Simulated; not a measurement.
# InMe2(NH2) (C2H8InN): reading failed and doubtful runs

2 inputs were typed for InMe2(NH2) (C2H8InN). Each is run as it stands; the log then has to tell whether the result can be used.

Method: the settings change from run to run; program: unnamed code, Gaussian basis.

5 further runs of the same task are left out: 5 set aside as unsound or not needed.

## Step 1: The molecule

The structure was relaxed beforehand with r2SCAN-D4/def2-SVP. In takes a core potential in def2 sets; no spin-orbit term is included.

12 atoms, charge 0, spin multiplicity 1.

Atoms are counted from 1 here; the program's logs count them from 0.

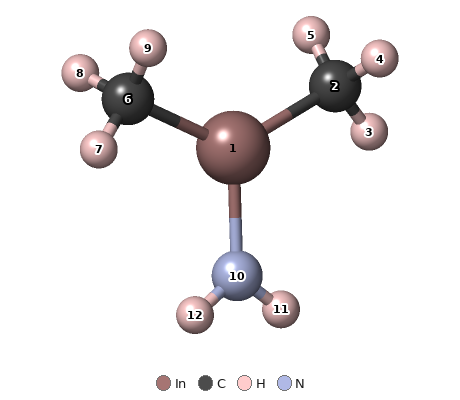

The structure; indium brown, carbon dark grey, hydrogen pink, nitrogen light blue; atoms are numbered from 1 in the order of the file.

## Step 2: Try 1

in.yaml reads:

```yaml
crystal:
  periodic: [false, false, false]
  atoms:
    - {symbol: In, position_ang: [-0.032694, -0.050252, 0.004945]}
    - {symbol: C, position_ang: [2.108565, -0.366362, -0.027118]}
    - {symbol: H, position_ang: [2.333096, -1.429469, -0.197318]}
    - {symbol: H, position_ang: [2.547640, -0.063476, 0.936123]}
    - {symbol: H, position_ang: [2.582007, 0.231842, -0.819971]}
    - {symbol: C, position_ang: [-1.231637, 1.751637, -0.036627]}
    - {symbol: H, position_ang: [-2.269607, 1.524445, 0.247640]}
    - {symbol: H, position_ang: [-1.231229, 2.175077, -1.053237]}
    - {symbol: H, position_ang: [-0.829460, 2.512040, 0.649307]}
    - {symbol: N, position_ang: [-1.119027, -1.768045, 0.088786]}
    - {symbol: H, position_ang: [-0.724683, -2.703851, 0.087189]}
    - {symbol: H, position_ang: [-2.132982, -1.813606, 0.120281]}
basis:
  gaussian: {orbitals: def2-SVPD}
hamiltonian: {xc: {name: B2PLYP}, dispersion: d2}
scf: {omitted_lower_state_checks: [starts]}
output: {forces: true}
```

On the command line:

```sh
dft run in.yaml --threads 4 --pin off --events-out ev --progress --plain --max-ram 3916MiB
```

The program printed:

```text
Error: YAML parse error: error: line 18 column 47: hamiltonian.dispersion: `d2` is not `none`, `rvv10`, `d3bj`, `d3bjatm`, `d4` or a map `{method: …, s8: …, a1: …, a2_bohr: …}` (numbers without units, a2 in bohr) or `{method: …, functional: …}`
  --> <input>:18:47
   |
16 | basis:
17 |   gaussian: {orbitals: def2-SVPD}
18 | hamiltonian: {xc: {name: B2PLYP}, dispersion: d2}
   |                                               ^ hamiltonian.dispersion: `d2` is not `none`, `rvv10`, `d3bj`, `d3bjatm`, `d4` or a map `{method: …, s8: …, a1: …, a2_bohr: …}` (numbers without units, a2 in bohr) or `{method: …, functional: …}`
19 | scf: {omitted_lower_state_checks: [starts]}
20 | output: {forces: true}
   |
```

Wall time 0.05 s (4 threads of Arm Neoverse V2, shared host).

What is wrong: Refused before any calculation. d2 isn't among the dispersion terms that the program offers. To mend it, name d3bj, d3bjatm, d4 or rvv10, or leave the key out.

## Step 3: Try 2

in.yaml reads:

```yaml
crystal:
  periodic: [false, false, false]
  atoms:
    - {symbol: In, position_ang: [-0.061783, -0.094962, 0.009345]}
    - {symbol: C, position_ang: [3.984613, -0.692323, -0.051246]}
    - {symbol: H, position_ang: [4.408914, -2.701306, -0.372877]}
    - {symbol: H, position_ang: [4.814345, -0.119952, 1.769017]}
    - {symbol: H, position_ang: [4.879288, 0.438118, -1.549522]}
    - {symbol: C, position_ang: [-2.327457, 3.310116, -0.069215]}
    - {symbol: H, position_ang: [-4.288937, 2.880784, 0.467972]}
    - {symbol: H, position_ang: [-2.326687, 4.110302, -1.990330]}
    - {symbol: H, position_ang: [-1.567453, 4.747069, 1.227013]}
    - {symbol: N, position_ang: [-2.114656, -3.341122, 0.167781]}
    - {symbol: H, position_ang: [-1.369452, -5.109540, 0.164763]}
    - {symbol: H, position_ang: [-4.030753, -3.427220, 0.227298]}
basis:
  gaussian: {orbitals: def2-mTZVPP}
hamiltonian: {xc: {name: r2SCAN}, dispersion: d4}
scf: {omitted_lower_state_checks: [starts]}
output: {forces: true}
```

Launched as before.

The program printed:

```text
Functional definition: r2SCAN
  name "r2SCAN"
  cite "Furness, Kaplan, Ning, Perdew & Sun, J. Phys. Chem. Lett. 11, 8208 (2020) doi:10.1021/acs.jpclett.0c02405"
  cite "Furness, Kaplan, Ning, Perdew & Sun, J. Phys. Chem. Lett. 11, 9248 (2020) doi:10.1021/acs.jpclett.0c03077"
  parent r2scan
  parameter k0 = 0.174
  parameter k1 = 0.065
  parameter a1 = 4.9479
  exchange = r2scan_x(k0 = k0, k1 = k1, a1 = a1)
  correlation = r2scan_c
these checks for a lower state are left out or cut short: starts
1350 factors; their error is unknown
mean field evaluation 1: about -8806.0959 eV, gradient 9.5e1 eV
mean field evaluation 2: about -8614.4156 eV, gradient 1.2e2 eV
mean field evaluation 4: about -8561.5079 eV, gradient 2.0e2 eV
mean field evaluation 8: about -8832.0931 eV, gradient 9.3e0 eV
mean field evaluation 16: about -8832.5576 eV, gradient 2.0e-5 eV
mean field -8832.55760506 eV, -324.5905050632 hartree, gradient 2.0e-5 eV, S^2 0.000000; 0 other end points of the search recorded, 0 dependent functions left out
the calculation of the forces begins
reference -8832.55762659 eV, -324.5905058545 hartree; 24, 24 occupied and 114, 114 virtual orbitals, 1350 factors
Total energy: -8832.61026289 eV, -324.5924402031 hartree
Atom 0 at    -0.061783    -0.094962     0.009345 Å, force    -0.032325    -0.051391    -0.046354 eV/Å
Atom 1 at     3.984613    -0.692323    -0.051246 Å, force     2.179695    -0.312256     0.022674 eV/Å
Atom 2 at     4.408914    -2.701306    -0.372877 Å, force    -0.445545     2.778729     0.444343 eV/Å
Atom 3 at     4.814345    -0.119952     1.769017 Å, force    -1.014795    -0.821010    -2.529517 eV/Å
Atom 4 at     4.879288     0.438118    -1.549522 Å, force    -1.109566    -1.597260     2.076375 eV/Å
Atom 5 at    -2.327457     3.310116    -0.069215 Å, force    -1.222347     1.832936    -0.086084 eV/Å
Atom 6 at    -4.288937     2.880784     0.467972 Å, force     2.652690     0.722502    -0.750374 eV/Å
Atom 7 at    -2.326687     4.110302    -1.990330 Å, force    -0.078533    -1.000959     2.656412 eV/Å
Atom 8 at    -1.567453     4.747069     1.227013 Å, force    -1.142004    -1.886322    -1.803899 eV/Å
Atom 9 at    -2.114656    -3.341122     0.167781 Å, force    -1.710982    -2.714931     0.208562 eV/Å
Atom 10 at    -1.369452    -5.109540     0.164763 Å, force    -1.735285     3.229824    -0.032518 eV/Å
Atom 11 at    -4.030753    -3.427220     0.227298 Å, force     3.658996    -0.179863    -0.159621 eV/Å
Dipole moment:    -0.155099    -0.245832     0.019018 e Å
Checks for a lower state left out: starts
```

Wall time 3.1 s (4 threads of Arm Neoverse V2, shared host).

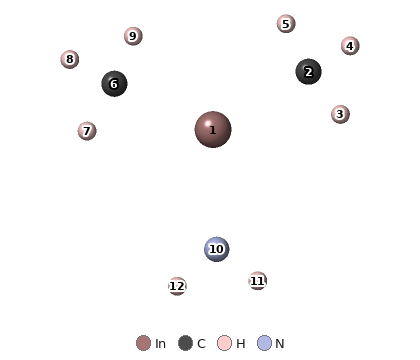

The geometry of this input.

What is wrong: The run converged, but a converged run isn't a right one. The coordinates are in bohr but typed as ångström. The shortest distance is 1.92 Å (N10–H12), against 1.02 Å in the relaxed molecule. Its energy is no property of the relaxed molecule. Fix: take the coordinates from the file in ångström.

## Step 4: Summary

```csv
try,level,ended,cause,time
1,B2PLYP/def2-SVPD,refused,d2 isn't among the dispersion terms that the program offers,0.05 s
2,r2SCAN/def2-mTZVPP,converged,the coordinates are in bohr but typed as ångström,3.1 s
```

**Reading.** 1 refused, 1 converged. A refusal costs next to no computing time. The dangerous case is the input that converges on a wrong geometry, charge, spin, basis or grid: often only a look at the input shows it.
